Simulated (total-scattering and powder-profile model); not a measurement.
# Distances between atoms in EuTiO₃: the function G(r)

EuTiO₃ (space group Pm3̄m, No. 221); a = 3.905 Å. G(r) = 4πr(ρ(r) − ρ₀) was simulated for X-rays from the atoms' positions and thermal motion, cut at Q = 22 Å⁻¹ as a measurement would be.

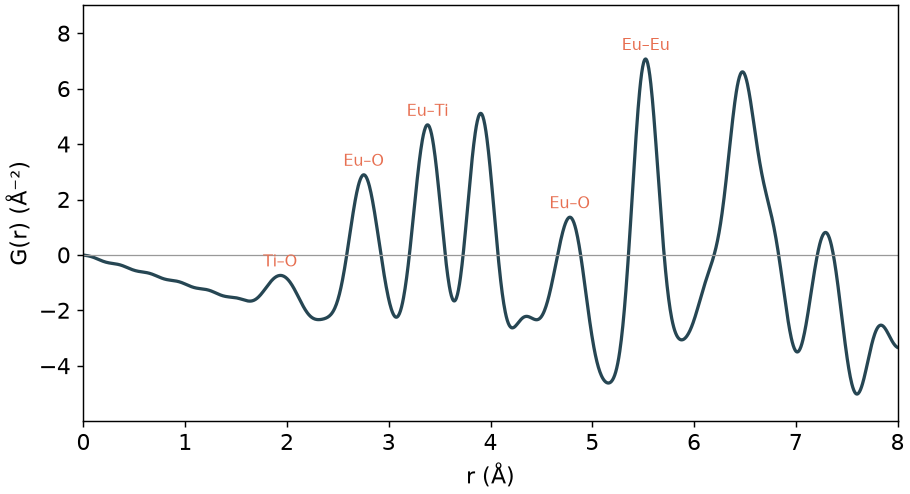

Ti–O pairs make the first peak, at 1.94 Å. In the structure Ti has six O neighbours at 1.95 Å. Next come Eu–O pairs at 2.76 Å and O–O pairs at 2.76 Å. Below the first distance there are no pairs, so G(r) falls along −4πρ₀r, here with ρ₀ = 0.084 atoms/Å³. With X-rays a pair counts by the product of its electrons: Eu–Eu weighs 62 times as much as O–O.
